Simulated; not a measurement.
# C5H13B: one molecule under many settings

How do the results and run time of C5H13B respond when the settings are drawn wide?

The runs use an electronic-structure code, Gaussian basis; the settings change from run to run.

1 further run of the same task is left out (it didn't finish). Runs told in other sessions of the task aren't counted.

## Step 1: The geometry

An earlier PBE0-D4 in a triple-zeta def2 set relaxation fixed the geometry.

SMILES `BCC(C)(C)C`, 19 atoms, charge 0, spin multiplicity 1.

Atoms are counted from 1 here; the program's logs count them from 0.

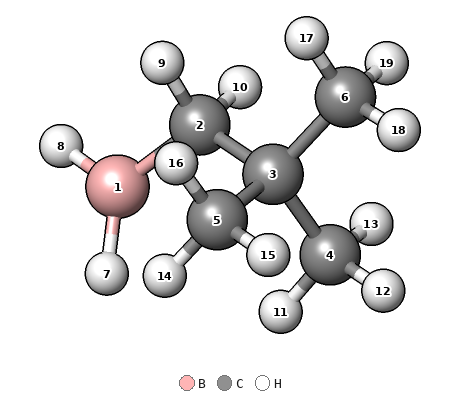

The structure; boron pink, carbon grey, hydrogen white; atoms are numbered from 1 in the order of the file.

## Step 2: B97M-V/def2-mTZVPP

Set apart from the defaults: relativity set to scalar.

The input, in.yaml:

```yaml
crystal:
  periodic: [false, false, false]
  atoms:
    - {symbol: B, position_ang: [1.502623, 0.329371, -1.729775]}
    - {symbol: C, position_ang: [1.031330, 0.647697, -0.287300]}
    - {symbol: C, position_ang: [-0.218508, -0.031530, 0.286488]}
    - {symbol: C, position_ang: [-0.021445, -1.544737, 0.303734]}
    - {symbol: C, position_ang: [-1.433163, 0.316078, -0.569565]}
    - {symbol: C, position_ang: [-0.452515, 0.460147, 1.712460]}
    - {symbol: H, position_ang: [0.938827, -0.440924, -2.455284]}
    - {symbol: H, position_ang: [2.482057, 0.877264, -2.152119]}
    - {symbol: H, position_ang: [0.925442, 1.744507, -0.229392]}
    - {symbol: H, position_ang: [1.897616, 0.462231, 0.370525]}
    - {symbol: H, position_ang: [0.144309, -1.934360, -0.704014]}
    - {symbol: H, position_ang: [-0.900685, -2.047695, 0.715797]}
    - {symbol: H, position_ang: [0.839992, -1.820985, 0.919256]}
    - {symbol: H, position_ang: [-1.302717, -0.025680, -1.599647]}
    - {symbol: H, position_ang: [-2.337072, -0.154868, -0.173381]}
    - {symbol: H, position_ang: [-1.601727, 1.397008, -0.590435]}
    - {symbol: H, position_ang: [-0.598397, 1.544082, 1.734521]}
    - {symbol: H, position_ang: [-1.339457, -0.006441, 2.150806]}
    - {symbol: H, position_ang: [0.401794, 0.224537, 2.353826]}
basis:
  gaussian: {orbitals: def2-mTZVPP}
hamiltonian: {xc: {name: B97M-V}, pseudopotentials: {relativity: scalar}}
output: {forces: true}
```

Command:

```bash
dft run in.yaml --threads 4 --pin off --events-out ev --progress --plain --max-ram 11315MiB
```

Output, shortened:

```text
Functional definition: B97M-V
  name "B97M-V"
  cite "Mardirossian & Head-Gordon, J. Chem. Phys. 142, 074111 (2015) doi:10.1063/1.4907719"
  cite "Becke, J. Chem. Phys. 107, 8554 (1997) doi:10.1063/1.475007"
  cite "Vydrov & Van Voorhis, J. Chem. Phys. 133, 244103 (2010) doi:10.1063/1.3521275"
  # Of w^i u^j: cxij and so on, Table III.
[...]
  gx(w, u) = cx00 + cx01*u + cx02*u^2 + (cx10 + cx11*u)*w
  gss(w, u) = css00 + css02*u^2 + css10*w + (css32*w^3 + css42*w^4)*u^2
  gos(w, u) = cos00 + cos01*u + cos03*u^3 + cos10*w + cos32*w^3*u^2
[...]
      + integral(e_c_pw_mod_opposite_spin*gos(b97_w_opposite, b97_u_opposite)) + vv10(b, c)
1848 factors; their error is unknown
[...]
mean field -6077.73741823 eV, -223.3527304815 hartree, gradient 3.0e-5 eV, S^2 0.000000; 0 other end points of the search recorded, 0 dependent functions left out
[...]
reference -6077.73748819 eV, -223.3527330525 hartree; 24, 24 occupied and 155, 155 virtual orbitals, 1848 factors
Total energy: -6077.73748819 eV, -223.3527330525 hartree
Relativity: scalar
Atom 0 at     1.502623     0.329371    -1.729775 Å, force    -0.029744     0.015099     0.078693 eV/Å
Atom 1 at     1.031330     0.647697    -0.287300 Å, force     0.090878     0.026196    -0.093984 eV/Å
Atom 2 at    -0.218508    -0.031530     0.286488 Å, force    -0.021894    -0.011689     0.009564 eV/Å
Atom 3 at    -0.021445    -1.544737     0.303734 Å, force     0.007923    -0.051857     0.002153 eV/Å
Atom 4 at    -1.433163     0.316078    -0.569565 Å, force    -0.040605     0.013415    -0.028621 eV/Å
Atom 5 at    -0.452515     0.460147     1.712460 Å, force    -0.009082     0.020638     0.058524 eV/Å
Atom 6 at     0.938827    -0.440924    -2.455284 Å, force     0.045855     0.055549     0.044645 eV/Å
Atom 7 at     2.482057     0.877264    -2.152119 Å, force    -0.068942    -0.045648     0.016563 eV/Å
Atom 8 at     0.925442     1.744507    -0.229392 Å, force     0.004869    -0.117041     0.023985 eV/Å
Atom 9 at     1.897616     0.462231     0.370525 Å, force    -0.105278     0.030064    -0.044289 eV/Å
Atom 10 at     0.144309    -1.934360    -0.704014 Å, force    -0.025885     0.045559     0.135010 eV/Å
Atom 11 at    -0.900685    -2.047695     0.715797 Å, force     0.121675     0.067262    -0.056878 eV/Å
Atom 12 at     0.839992    -1.820985     0.919256 Å, force    -0.113011     0.035733    -0.082139 eV/Å
Atom 13 at    -1.302717    -0.025680    -1.599647 Å, force    -0.025201     0.043525     0.136329 eV/Å
Atom 14 at    -2.337072    -0.154868    -0.173381 Å, force     0.122767     0.065781    -0.055673 eV/Å
Atom 15 at    -1.601727     1.397008    -0.590435 Å, force     0.021965    -0.142660     0.001344 eV/Å
Atom 16 at    -0.598397     1.544082     1.734521 Å, force     0.018973    -0.147504    -0.000602 eV/Å
Atom 17 at    -1.339457    -0.006441     2.150806 Å, force     0.122077     0.064960    -0.058724 eV/Å
Atom 18 at     0.401794     0.224537     2.353826 Å, force    -0.117341     0.032620    -0.085900 eV/Å
Dipole moment:    -0.045548     0.036054     0.151034 e Å
```

It took 12 s on 4 threads of Arm Neoverse V1, shared host.

Largest force 0.150 eV/Å, dipole 0.78 D.

## Step 3: B2PLYP/def2-TZVP

This run has charge -1, multiplicity 2, atoms shaken by 0.15 Å.

The input, in.yaml:

```yaml
crystal:
  periodic: [false, false, false]
  atoms:
    - {symbol: B, position_ang: [1.557160, 0.205404, -1.693595]}
    - {symbol: C, position_ang: [0.967210, 0.687801, -0.331576]}
    - {symbol: C, position_ang: [-0.164749, -0.000592, 0.247127]}
    - {symbol: C, position_ang: [0.000115, -1.374501, 0.117137]}
    - {symbol: C, position_ang: [-1.502527, 0.371592, -0.621130]}
    - {symbol: C, position_ang: [-0.512293, 0.453800, 1.647685]}
    - {symbol: H, position_ang: [1.137873, -0.450774, -2.524212]}
    - {symbol: H, position_ang: [2.525344, 0.785043, -1.883904]}
    - {symbol: H, position_ang: [1.129314, 1.845964, -0.269864]}
    - {symbol: H, position_ang: [1.668463, 0.570641, 0.780088]}
    - {symbol: H, position_ang: [0.283198, -2.042037, -0.730289]}
    - {symbol: H, position_ang: [-0.952110, -2.141273, 0.708209]}
    - {symbol: H, position_ang: [0.638635, -1.722683, 0.848247]}
    - {symbol: H, position_ang: [-1.274331, -0.038632, -1.410987]}
    - {symbol: H, position_ang: [-2.324956, -0.365098, -0.079565]}
    - {symbol: H, position_ang: [-1.522368, 1.353449, -0.469201]}
    - {symbol: H, position_ang: [-0.575220, 1.348715, 1.633797]}
    - {symbol: H, position_ang: [-1.379099, -0.090567, 2.089966]}
    - {symbol: H, position_ang: [0.625738, 0.388983, 2.493961]}
basis:
  gaussian: {orbitals: def2-TZVP}
total_charge: -1
magnetization: {spin_polarized: true, initial_magnetization: 1}
hamiltonian: {xc: {name: B2PLYP}}
output: {forces: true}
```

Launched as before.

Output, shortened:

```text
Functional definition: B2PLYP
  name "B2PLYP"
  cite "Grimme, J. Chem. Phys. 124, 034108 (2006) doi:10.1063/1.2148954"
  cite "Becke, Phys. Rev. A 38, 3098 (1988) doi:10.1103/PhysRevA.38.3098"
  cite "Lee, Yang & Parr, Phys. Rev. B 37, 785 (1988) doi:10.1103/PhysRevB.37.785"
[...]
1836 factors; integrals over basis functions are off by at most 1.0e-3 eV
[...]
mean field -6052.98801658 eV, -222.4432067467 hartree, gradient 2.8e-6 eV, S^2 0.757853; 1 other end points of the search recorded, 0 dependent functions left out
6 core orbitals not correlated: weight in the atoms' cores, before any rotation towards them, 1.000 or more for the frozen orbitals, at most 0.000 for the correlated occupied ones
reference -6052.98822313 eV, -222.4432143374 hartree; 19, 18 occupied and 239, 240 virtual orbitals, 1836 factors
second order -33.41889356 eV of doubles, -0.00000000 eV of singles
[...]
Atom 9 at     1.668463     0.570641     0.780088 Å, force    -0.152719    -0.208515    -2.616171 eV/Å
Atom 10 at     0.283198    -2.042037    -0.730289 Å, force    -0.503733     1.698451    -0.142603 eV/Å
Atom 11 at    -0.952110    -2.141273     0.708209 Å, force     1.591282     2.353415    -1.845785 eV/Å
Atom 12 at     0.638635    -1.722683     0.848247 Å, force     2.408306    -0.479422     1.621788 eV/Å
Atom 13 at    -1.274331    -0.038632    -1.410987 Å, force     1.752537    -3.151740    -8.768793 eV/Å
Atom 14 at    -2.324956    -0.365098    -0.079565 Å, force     1.377550     2.498908    -1.411391 eV/Å
Atom 15 at    -1.522368     1.353449    -0.469201 Å, force    -1.210460     4.025654    -0.250958 eV/Å
Atom 16 at    -0.575220     1.348715     1.633797 Å, force    -1.521563    11.508586    -0.006577 eV/Å
Atom 17 at    -1.379099    -0.090567     2.089966 Å, force     0.757339     0.510970    -0.118375 eV/Å
Atom 18 at     0.625738     0.388983     2.493961 Å, force    -3.287894    -0.380700    -2.374784 eV/Å
Dipole moment:    -1.143066    -0.074835     1.066933 e Å
```

Run time: 48 s. Hardware: 4 threads of Arm Neoverse V1, shared host; peak memory 1.5 GiB.

Largest force 12.367 eV/Å, ⟨S²⟩ 0.758.

## Step 4: PBE0-DH/def2-TZVP

Set apart from the defaults: charge -1, multiplicity 2, atoms shaken by 0.03 Å, density fitting with cc-pVTZ-jkfit, a grid of angular degree 47.

The input, in.yaml:

```yaml
crystal:
  periodic: [false, false, false]
  atoms:
    - {symbol: B, position_ang: [1.495916, 0.361499, -1.792911]}
    - {symbol: C, position_ang: [1.063198, 0.676943, -0.319657]}
    - {symbol: C, position_ang: [-0.209036, -0.067130, 0.306381]}
    - {symbol: C, position_ang: [-0.035000, -1.604746, 0.322950]}
    - {symbol: C, position_ang: [-1.410737, 0.296538, -0.569222]}
    - {symbol: C, position_ang: [-0.460769, 0.432629, 1.765435]}
    - {symbol: H, position_ang: [0.957071, -0.413023, -2.480441]}
    - {symbol: H, position_ang: [2.412151, 0.876714, -2.150480]}
    - {symbol: H, position_ang: [0.931557, 1.726240, -0.207188]}
    - {symbol: H, position_ang: [1.923940, 0.499611, 0.326795]}
    - {symbol: H, position_ang: [0.144023, -1.923301, -0.645278]}
    - {symbol: H, position_ang: [-0.856247, -2.018489, 0.718400]}
    - {symbol: H, position_ang: [0.909090, -1.836840, 0.933610]}
    - {symbol: H, position_ang: [-1.292843, -0.008176, -1.591022]}
    - {symbol: H, position_ang: [-2.368814, -0.161458, -0.129335]}
    - {symbol: H, position_ang: [-1.584340, 1.356423, -0.591877]}
    - {symbol: H, position_ang: [-0.532821, 1.565946, 1.763358]}
    - {symbol: H, position_ang: [-1.368353, 0.005060, 2.183582]}
    - {symbol: H, position_ang: [0.451304, 0.219199, 2.358831]}
basis:
  gaussian: {orbitals: def2-TZVP, fitting: {mean_field: cc-pVTZ-jkfit}, final_grid: {core_spheres: 20, valence_spheres: 16, degree: 47}}
total_charge: -1
magnetization: {spin_polarized: true, initial_magnetization: 1}
hamiltonian: {xc: {name: PBE0-DH}}
```

Same command.

Output, shortened:

```text
Functional definition: PBE0-DH
  name "PBE0-DH"
  cite "Brémond & Adamo, J. Chem. Phys. 135, 024106 (2011) doi:10.1063/1.3604569"
  cite "Perdew, Burke & Ernzerhof, Phys. Rev. Lett. 77, 3865 (1996) doi:10.1103/PhysRevLett.77.3865"
[...]
864 factors; integrals over basis functions are off by at most 2.8e-1 eV
[...]
mean field -6062.68778340 eV, -222.7996666025 hartree, gradient 2.8e-6 eV, S^2 0.754818; 1 other end points of the search recorded, 0 dependent functions left out
6 core orbitals not correlated: weight in the atoms' cores, before any rotation towards them, 1.000 or more for the frozen orbitals, at most 0.000 for the correlated occupied ones
reference -6062.68781072 eV, -222.7996676067 hartree; 19, 18 occupied and 239, 240 virtual orbitals, 864 factors
second order -32.86616512 eV of doubles, -0.00000000 eV of singles
Total energy: -6066.79608136 eV, -222.9506437680 hartree
```

Run time: 16 s. Hardware: 4 threads of Arm Neoverse V1, shared host.

⟨S²⟩ 0.755.

## Step 5: CAM-B3LYP/def2-TZVP

The input, in.yaml:

```yaml
crystal:
  periodic: [false, false, false]
  atoms:
    - {symbol: B, position_ang: [1.502623, 0.329371, -1.729775]}
    - {symbol: C, position_ang: [1.031330, 0.647697, -0.287300]}
    - {symbol: C, position_ang: [-0.218508, -0.031530, 0.286488]}
    - {symbol: C, position_ang: [-0.021445, -1.544737, 0.303734]}
    - {symbol: C, position_ang: [-1.433163, 0.316078, -0.569565]}
    - {symbol: C, position_ang: [-0.452515, 0.460147, 1.712460]}
    - {symbol: H, position_ang: [0.938827, -0.440924, -2.455284]}
    - {symbol: H, position_ang: [2.482057, 0.877264, -2.152119]}
    - {symbol: H, position_ang: [0.925442, 1.744507, -0.229392]}
    - {symbol: H, position_ang: [1.897616, 0.462231, 0.370525]}
    - {symbol: H, position_ang: [0.144309, -1.934360, -0.704014]}
    - {symbol: H, position_ang: [-0.900685, -2.047695, 0.715797]}
    - {symbol: H, position_ang: [0.839992, -1.820985, 0.919256]}
    - {symbol: H, position_ang: [-1.302717, -0.025680, -1.599647]}
    - {symbol: H, position_ang: [-2.337072, -0.154868, -0.173381]}
    - {symbol: H, position_ang: [-1.601727, 1.397008, -0.590435]}
    - {symbol: H, position_ang: [-0.598397, 1.544082, 1.734521]}
    - {symbol: H, position_ang: [-1.339457, -0.006441, 2.150806]}
    - {symbol: H, position_ang: [0.401794, 0.224537, 2.353826]}
basis:
  gaussian: {orbitals: def2-TZVP}
hamiltonian: {xc: {name: CAM-B3LYP}}
```

The command is unchanged.

Output, shortened:

```text
Functional definition: CAM-B3LYP
  name "CAM-B3LYP"
  cite "Yanai, Tew & Handy, Chem. Phys. Lett. 393, 51 (2004) doi:10.1016/j.cplett.2004.06.011"
  cite "Iikura, Tsuneda, Yanai & Hirao, J. Chem. Phys. 115, 3540 (2001) doi:10.1063/1.1383587"
  cite "Becke, Phys. Rev. A 38, 3098 (1988) doi:10.1103/PhysRevA.38.3098"
  cite "Lee, Yang & Parr, Phys. Rev. B 37, 785 (1988) doi:10.1103/PhysRevB.37.785"
  cite "Vosko, Wilk & Nusair, Can. J. Phys. 58, 1200 (1980) doi:10.1139/p80-159"
[...]
  # Exact exchange under (alpha + beta erf(omega r))/r, Becke's under what is left of 1/r.
[...]
1641 factors; their error is unknown
519 factors; integrals over basis functions are off by at most 1.9e-5 eV
[...]
mean field -6071.60876145 eV, -223.1275064990 hartree, gradient 3.6e-5 eV, S^2 0.000000; 0 other end points of the search recorded, 0 dependent functions left out
reference -6071.60892191 eV, -223.1275123958 hartree; 24, 24 occupied and 240, 240 virtual orbitals, 1641 factors
Total energy: -6071.60892191 eV, -223.1275123958 hartree
```

Wall time 4 s (4 threads of Arm Neoverse V1, shared host).

## Step 6: revPBE/ANO-RCC-VTZP

This run has a point charge of 0.50 e beside it, D4 dispersion.

in.yaml: that of step 5 with these lines changed.

```diff
@@ -23,3 +23,3 @@
 basis:
-  gaussian: {orbitals: def2-TZVP}
-hamiltonian: {xc: {name: CAM-B3LYP}}
+  gaussian: {orbitals: ANO-RCC-VTZP, point_charges: [{charge: 0.50, position_ang: [6.543, 0.049, -0.768]}]}
+hamiltonian: {xc: {name: revPBE}, dispersion: d4}
```

Same command.

Output:

```text
Functional definition: revPBE
  name "revPBE"
  cite "Zhang & Yang, Phys. Rev. Lett. 80, 890 (1998) doi:10.1103/PhysRevLett.80.890"
  cite "Perdew, Burke & Ernzerhof, Phys. Rev. Lett. 77, 3865 (1996) doi:10.1103/PhysRevLett.77.3865"
  parameter kappa = 1.245
  parameter beta = 0.06672455060314922
  exchange = pbe_x(kappa = kappa, mu = beta*pi^2/3)
  correlation = pbe_c(beta = beta)
2098 factors; their error is unknown
mean field evaluation 1: about -6054.7722 eV, gradient 9.3e1 eV
mean field evaluation 2: about -5969.2161 eV, gradient 2.0e2 eV
mean field evaluation 4: about -6075.1902 eV, gradient 1.8e1 eV
mean field evaluation 8: about -6075.8826 eV, gradient 2.6e-1 eV
mean field evaluation 16: about -6075.8292 eV, gradient 3.0e-4 eV
mean field -6075.82917225 eV, -223.2826037351 hartree, gradient 5.7e-5 eV, S^2 0.000000; 0 other end points of the search recorded, 0 dependent functions left out
reference -6075.82927173 eV, -223.2826073912 hartree; 24, 24 occupied and 338, 338 virtual orbitals, 2098 factors
Total energy: -6077.20471390 eV, -223.3331539586 hartree
Relativity: scalar
```

Wall time 9.5 s (4 threads of Arm Neoverse V1, shared host).

## Step 7: B97M-V/pcseg-2

This run has coordinates scaled by 0.96, relativity set to scalar, the search for lower states set to off.

The input, in.yaml:

```yaml
crystal:
  periodic: [false, false, false]
  atoms:
    - {symbol: B, position_ang: [1.442518, 0.316196, -1.660584]}
    - {symbol: C, position_ang: [0.990076, 0.621789, -0.275808]}
    - {symbol: C, position_ang: [-0.209767, -0.030269, 0.275028]}
    - {symbol: C, position_ang: [-0.020588, -1.482947, 0.291585]}
    - {symbol: C, position_ang: [-1.375837, 0.303435, -0.546783]}
    - {symbol: C, position_ang: [-0.434414, 0.441741, 1.643962]}
    - {symbol: H, position_ang: [0.901274, -0.423287, -2.357073]}
    - {symbol: H, position_ang: [2.382774, 0.842174, -2.066034]}
    - {symbol: H, position_ang: [0.888424, 1.674727, -0.220216]}
    - {symbol: H, position_ang: [1.821711, 0.443742, 0.355704]}
    - {symbol: H, position_ang: [0.138536, -1.856986, -0.675854]}
    - {symbol: H, position_ang: [-0.864658, -1.965787, 0.687165]}
    - {symbol: H, position_ang: [0.806393, -1.748146, 0.882486]}
    - {symbol: H, position_ang: [-1.250609, -0.024653, -1.535661]}
    - {symbol: H, position_ang: [-2.243589, -0.148673, -0.166445]}
    - {symbol: H, position_ang: [-1.537658, 1.341127, -0.566818]}
    - {symbol: H, position_ang: [-0.574462, 1.482318, 1.665140]}
    - {symbol: H, position_ang: [-1.285879, -0.006184, 2.064773]}
    - {symbol: H, position_ang: [0.385722, 0.215556, 2.259673]}
basis:
  gaussian: {orbitals: pcseg-2}
hamiltonian: {xc: {name: B97M-V}, pseudopotentials: {relativity: scalar}}
scf: {lower_state_search: off}
output: {forces: true}
```

The command is unchanged.

Output, shortened:

```text
Functional definition: B97M-V
  name "B97M-V"
  cite "Mardirossian & Head-Gordon, J. Chem. Phys. 142, 074111 (2015) doi:10.1063/1.4907719"
  cite "Becke, J. Chem. Phys. 107, 8554 (1997) doi:10.1063/1.475007"
  cite "Vydrov & Van Voorhis, J. Chem. Phys. 133, 244103 (2010) doi:10.1063/1.3521275"
  # Of w^i u^j: cxij and so on, Table III.
[...]
  gx(w, u) = cx00 + cx01*u + cx02*u^2 + (cx10 + cx11*u)*w
  gss(w, u) = css00 + css02*u^2 + css10*w + (css32*w^3 + css42*w^4)*u^2
  gos(w, u) = cos00 + cos01*u + cos03*u^3 + cos10*w + cos32*w^3*u^2
[...]
      + integral(e_c_pw_mod_opposite_spin*gos(b97_w_opposite, b97_u_opposite)) + vv10(b, c)
[...]
1654 factors; their error is unknown
[...]
mean field -6077.35331743 eV, -223.3386150374 hartree, gradient 7.0e-6 eV, S^2 0.000000; 0 other end points of the search recorded, 0 dependent functions left out
[...]
Atom 11 at    -0.864658    -1.965787     0.687165 Å, force    -1.120386    -0.707908     0.532076 eV/Å
Atom 12 at     0.806393    -1.748146     0.882486 Å, force     1.121155    -0.417386     0.796851 eV/Å
Atom 13 at    -1.250609    -0.024653    -1.535661 Å, force     0.098517    -0.423812    -1.348389 eV/Å
Atom 14 at    -2.243589    -0.148673    -0.166445 Å, force    -1.211584    -0.588536     0.475461 eV/Å
Atom 15 at    -1.537658     1.341127    -0.566818 Å, force    -0.266863     1.411037    -0.060715 eV/Å
Atom 16 at    -0.574462     1.482318     1.665140 Å, force    -0.195753     1.415632     0.086896 eV/Å
Atom 17 at    -1.285879    -0.006184     2.064773 Å, force    -1.151905    -0.578476     0.628064 eV/Å
Atom 18 at     0.385722     0.215556     2.259673 Å, force     1.091059    -0.281668     0.882640 eV/Å
Dipole moment:    -0.045690     0.033386     0.145610 e Å
Checks for a lower state left out: stability, starts, cluster_reference, orbital_swaps, neighbouring_geometries, increment
```

Run time: 13 s. Hardware: 4 threads of Arm Neoverse V1, shared host.

Largest force 1.437 eV/Å, dipole 0.75 D.

[end of part 1 of 2]
